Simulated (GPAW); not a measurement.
The Ti L₃ edge of atom 2 in BaTiO3 (R3m), with 3 O at 1.87 Å and 3 O at 2.14 Å (distorted octahedral, site symmetry 3m), was computed in 2 ways: full core hole (charged cell) and no core hole. Program and functional: GPAW, LDA, Gaussian full width 0.9 eV up to 4 eV, rising linearly to 3.5 eV at 25 eV; cells of 5 and 10 atoms (the run without a hole in the smaller).

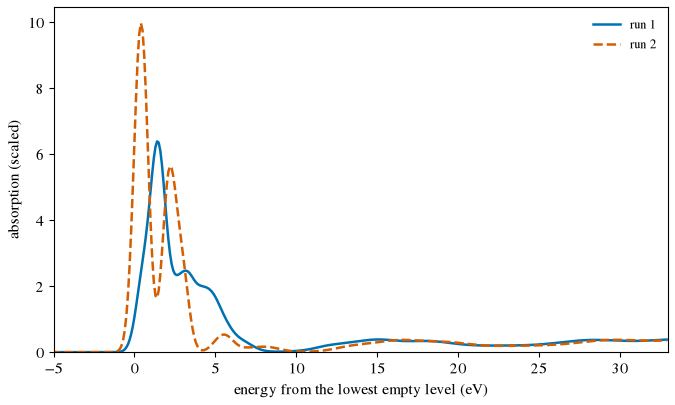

Each run is counted from its own lowest empty level or Fermi level and scaled to a mean of 1 over its first 20 eV.

**Question.** Which run is which?

Run 1: no core hole (area from −2 to 6 eV 16.8, main maxima 1.4 eV (6.39), 3.2 eV (2.47) and 15.1 eV (0.39)). Run 2: full core hole (charged cell) (area from −2 to 6 eV 19.2, main maxima 0.4 eV (9.97), 2.2 eV (5.64) and 5.5 eV (0.53)). With each curve scaled to its own mean, the area from −2 to 6 eV with the hole is 19.2 against 16.8, and the centre of weight from −1 to 20 eV moves by -1.2 eV; the shape changes all the same, by 99 % r.m.s.

What the underlying runs cost (GPAW, LDA, BaTiO3, cutoff 500 eV), all on 4 MPI ranks of Arm Neoverse V2, shared host:

| run | atoms | k-mesh | spectrum's k-mesh | empty bands | core hole | wall time |
| --- | --- | --- | --- | --- | --- | --- |
| SCF | 5 | 6×6×6 | – | – | – | 17 s |
| core-level spectrum | 5 | 6×6×6 | 6×6×6 | 46 | – | 43 s |
| core-level spectrum | 10 | 4×4×4 | 5×5×5 | 89 | FCH | 2 min |

[Hosts, paths, dates, database ids (printed as entryN), source tags and the programs' standing remarks are cut or masked in the printed files.]

[Lists of maxima count a maximum above −3 eV only where it reaches 4 % of the highest in the window and stands out from its surroundings by 2 % of it (1.5 % where it reaches 55 %); shoulders and weaker maxima are passed over, and of the rest the first, up to two pre-edge ones and the few strongest are named.]

[This study's Quantum ESPRESSO runs used version 7.5.]
